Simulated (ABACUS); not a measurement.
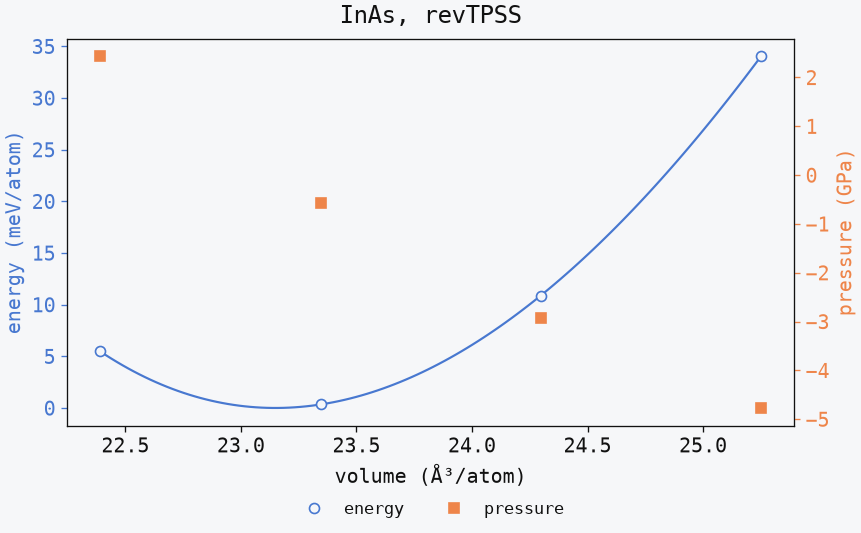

Caption: Energy and pressure against volume for InAs, space group Fm-3m (No. 225).

A third-order Birch–Murnaghan fit gives V0 = 23.15 Å³/atom, B0 = 66.6 GPa and B′ = 4.3. The energy is 5.47 meV/atom at volume 22.39 Å³/atom and 34.02 meV/atom at 25.25 Å³/atom; the lowest computed point is at volume 23.34 Å³/atom (0.34 meV/atom), and no other minimum shows. The pressure falls from 2.43 GPa at volume 22.39 Å³/atom to −4.77 GPa at 25.25 Å³/atom, and changes sign near 23.16 Å³/atom.

Computed with ABACUS 3.10.1: DFT in plane waves or numerical atomic orbitals with pseudopotentials, no spin polarisation; energies at scaled volumes of the given cell, shape and fractions fixed, counted from the fit's minimum, third-order Birch-Murnaghan fit. Level: revTPSS.

- k mesh: 5×5×5
- occupations: Fermi–Dirac
- smearing width: 0.05 eV
- potentials: SG15 ONCV 1.2 PBE
- wave cutoff: 1320 eV
- density cutoff: 5279 eV
- program settings: basis pw

Cell as given: a = 4.069 Å, b = 4.069 Å, c = 4.069 Å, α = 60.00°, β = 60.00°, γ = 60.00°; 2 atoms.

Input file:
```
INPUT_PARAMETERS
suffix              InAs
calculation         scf
basis_type          pw
pseudo_dir          ./
symmetry            1
dft_functional      MGGA_X_REVTPSS+MGGA_C_REVTPSS
ecutwfc             97
pseudo_rcut         10
nspin               1
nbands              13
ks_solver           dav
smearing_method     fd
smearing_sigma      0.00367493
scf_thr             1e-08
scf_nmax            100
mixing_type         broyden
mixing_beta         0.7
cal_force           1
cal_stress          1
mixing_tau          1
kpar                4
```

Run as:
```bash
OMP_NUM_THREADS=1 mpirun -np 4 abacus > log
```

Cost: 5 timed runs behind this (revTPSS equation of state; inputs of 2 atoms) needed 12 to 53 s of wall time each (median 14 s), on 4 MPI ranks of Intel Xeon Platinum 8488C (Sapphire Rapids). The hosts were shared, so the times are rough.
